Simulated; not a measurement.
# TiS(110): where in the zone the states lie

A slab of TiS (space group P6̄m2) with (110) faces, 8 atomic planes thick (a = 3.217 Å and b = 5.659 Å in the plane). Each panel shows, at one energy, how strongly the states near the surface fill the zone, whose edge is drawn. Computed with PBEsol (a plane-wave cutoff of 420 eV and 12 × 8 × 1 k-points). Energies count from the Fermi level.

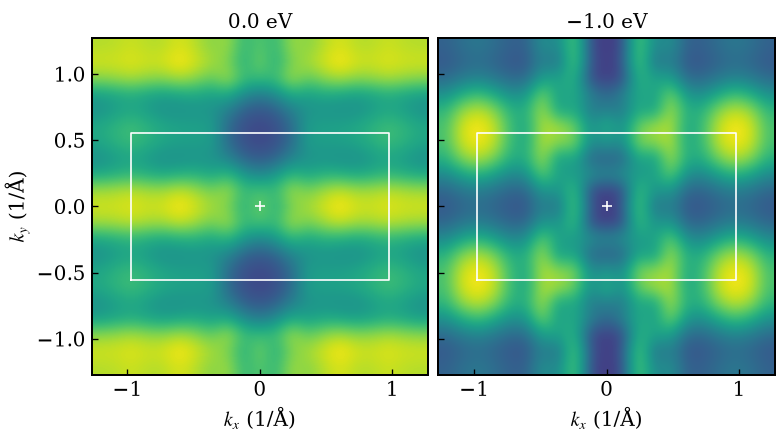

The weight is largest 0.6 1/Å from Γ for 0.0 eV and at a corner of the zone for −1.0 eV.

The maps come from a grid 0.12 1/Å apart, with levels 160 meV wide and colours smoothed between the points, so contours are blurred, and faint weight can be the tail of states at nearby energies. In so thin a slab bulk bands come out as separate lines too, which shift with the thickness. Bright means much weight, and each panel has its own colour scale. Whether TiS takes this crystal structure at room conditions isn't tested here. Spin–orbit coupling is left out.

What the underlying runs cost (PBEsol, TiS, 16 atoms, k-mesh 12×8×1, cutoff 420 eV), all on 4 threads of Arm Neoverse V1, shared host:

| run | wall time |
| --- | --- |
| SCF, states at listed k-points and DOS | 2.3 min |
| SCF and states at listed k-points | 4.8 min |
